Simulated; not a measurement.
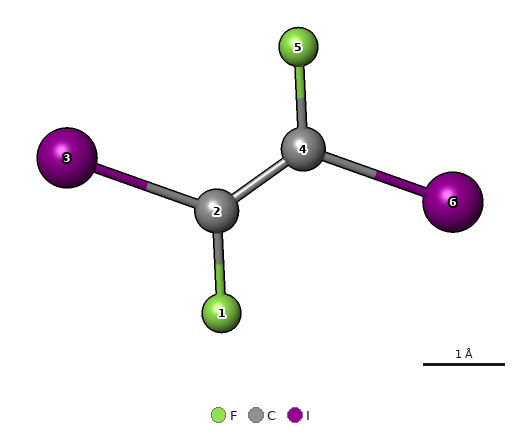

Fig. 1: The input geometry (ball-and-stick view, seen at an oblique angle; atoms are numbered from 1 in the order of the input). Bond lengths as drawn: C–C 1.33 Å, C–F 1.32 Å and C–I 2.06 Å.

Single-point calculation, with input and output: C2F2I2

System: C2F2I2.
Method: RKS revPBE/def2-mTZVPP.

The geometry comes from this level: PBE0-D4/def2-TZVP.

## Input file
```yaml
crystal:
  periodic: [false, false, false]
  atoms:
    - {symbol: F, position_ang: [0.073205, -1.558027, -0.844765]}
    - {symbol: C, position_ang: [0.434213, -0.502957, -0.132808]}
    - {symbol: I, position_ang: [2.384874, -0.521031, 0.535427]}
    - {symbol: C, position_ang: [-0.420175, 0.481600, 0.117365]}
    - {symbol: F, position_ang: [-0.059181, 1.536656, 0.829346]}
    - {symbol: I, position_ang: [-2.370836, 0.499659, -0.550864]}
basis:
  gaussian: {orbitals: def2-mTZVPP}
hamiltonian: {xc: {name: revPBE}}
scf: {lower_state_search: full}
```

Launched with:
```bash
dft run in.yaml --threads 4 --pin off --events-out ev --progress --plain --max-ram 10444MiB
```

## What the program printed
```
Functional definition: revPBE
  name "revPBE"
  cite "Zhang & Yang, Phys. Rev. Lett. 80, 890 (1998) doi:10.1103/PhysRevLett.80.890"
  cite "Perdew, Burke & Ernzerhof, Phys. Rev. Lett. 77, 3865 (1996) doi:10.1103/PhysRevLett.77.3865"
  parameter kappa = 1.245
  parameter beta = 0.06672455060314922
  exchange = pbe_x(kappa = kappa, mu = beta*pi^2/3)
  correlation = pbe_c(beta = beta)
1298 factors; their error is unknown
mean field evaluation 1: about -23699.3168 eV, gradient 5.4e1 eV
mean field evaluation 2: about -23676.4312 eV, gradient 1.0e2 eV
mean field evaluation 4: about -23705.8545 eV, gradient 9.6e0 eV
mean field evaluation 8: about -23706.0056 eV, gradient 1.7e-1 eV
mean field evaluation 16: about -23705.9861 eV, gradient 7.5e-5 eV
mean field -23705.98614793 eV, -871.1789224417 hartree, gradient 8.5e-5 eV, S^2 0.000000; 0 other end points of the search recorded, 0 dependent functions left out
reference -23705.98619424 eV, -871.1789241439 hartree; 40, 40 occupied and 118, 118 virtual orbitals, 1298 factors
Total energy: -23705.98619424 eV, -871.1789241439 hartree
```

## Results in brief

| quantity | value |
| --- | --- |
| outcome | converged |
| total energy | −23705.9862 eV |
| SCF solution under orbital rotations | stable |
| hardware | 4 threads of Arm Neoverse V1, 23 GiB of memory available, shared host |
| wall time | 1.6 s (CPU time 5.7 s) |
| peak memory | 0.21 GiB |
